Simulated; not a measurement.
The system is EuS (Fm-3m), space group Fm-3m.

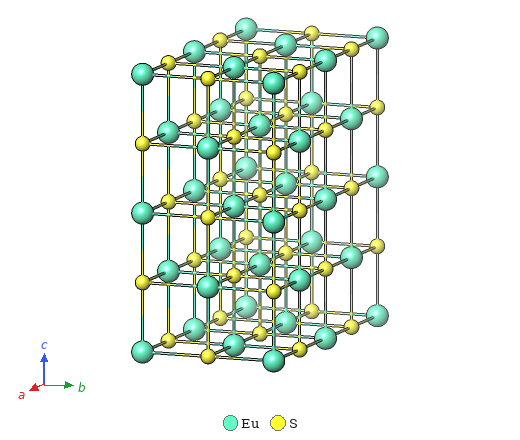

The structure (europium green, sulfur yellow). 2×1×2 conventional cells are drawn. Some periodic images of atoms are drawn too.

```
Eu S
1.0
     0.00000    2.92473    2.92473
     2.92473    0.00000    2.92473
     2.92473    2.92473    0.00000
Eu S
1 1
Direct
  0.00000 0.00000 0.00000
  0.50000 0.50000 0.50000
```

Method: DFT PBE, scalar-relativistic, plane waves, PAW; PAW set soft_1. Settings: cutoff 420 eV, 12×12×12 k-mesh, Gaussian occupations, smearing width 0.15 eV, collinear spin, 16×16×16 scattering mesh, 4×4×4 q-mesh, PAW set soft 1, starting moments 7.39 0 μB. The run is spin-polarised. The crystal may be a metal at this level alone.

Phonon-limited, linearised Boltzmann equation on a 16x16x16 mesh.

**Question.** What does the calculation give for the resistivity against temperature?

Above the Debye range the phonon population grows as T, and so does the scattering: the resistivity is close to linear in T. The resistivity, along x is 25.9 μΩ cm at 300 K, going as T^1.0 above 200 K.

Table of resistivity, along x by temperature:

| temperature (K) | resistivity, along x (μΩ cm) |
| --- | --- |
| 20 | 0.0748 |
| 50 | 1.05 |
| 77 | 3.13 |
| 100 | 5.51 |
| 150 | 11.0 |
| 200 | 16.3 |
| 300 | 25.9 |
| 400 | 35.0 |
| 600 | 52.0 |
| 800 | 68.0 |

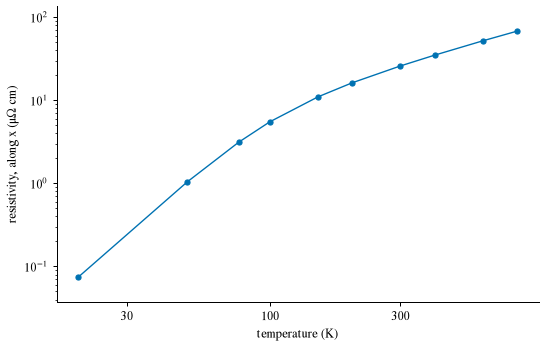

Resistivity, along x, plotted against temperature.

Run time: 7.3 min on 8 threads of Arm Neoverse V2, shared host (DFPT phonons and electron-phonon coupling, PBE, spin-polarised, EuS, 2 atoms, k-mesh 12×12×12, cutoff 420 eV, q-mesh 4×4×4, dense mesh 16×16×16).

[Logs are printed without paths, hosts, clocks, repeated set-up lines and the standing remarks that a program may print on its own settings, such as how far it seeks lower states.]

[Hosts, paths, dates, database ids (printed as entryN), source tags and the programs' standing remarks are cut or masked in the printed files.]
